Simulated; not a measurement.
# BaFeO₃: how its magnetic order melts

BaFeO₃, cubic, space group Pm3̄m (No. 221), with a = 3.952 Å. Exchange couplings were computed with PBE+U (a plane-wave cutoff of 420 eV and 6 × 6 × 6 k-points), with U = 4.5 eV on Fe d, in the ferromagnetic state. A classical Heisenberg model with these couplings (pairs out to 11.9 Å, 512 spins in a periodic cell) was then sampled by Monte Carlo. The order parameter is 1 when all spins follow the pattern of the state that the couplings come from.

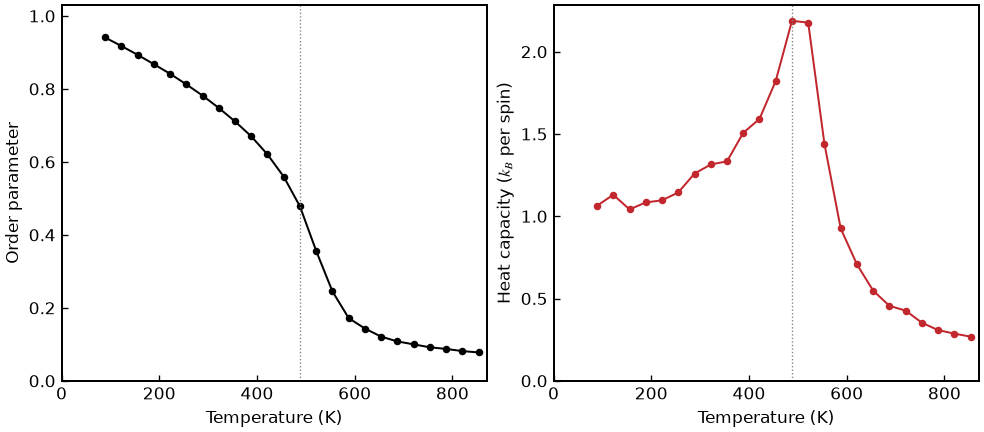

The heat capacity is highest at 488 K, and the order parameter falls through one half at 479 K. Mean-field theory with the same couplings gives 742 K, 52 % more: it leaves out fluctuations, and the small cell moves the peak down by a few per cent too. The real crystal takes a spiral order below about 111 K (arXiv:1409.5538); these couplings favour a collinear order instead. The cell is a computed one from the Materials Project, not a measured one.

Measured cost: 52 s on 4 threads of Arm Neoverse V2, shared host (SCF, exchange couplings and bands, from a saved state, PBE+U, spin-polarised, BaFeO3, 5 atoms, k-mesh 6×6×6, cutoff 420 eV). The earlier runs whose files it reads are not counted.
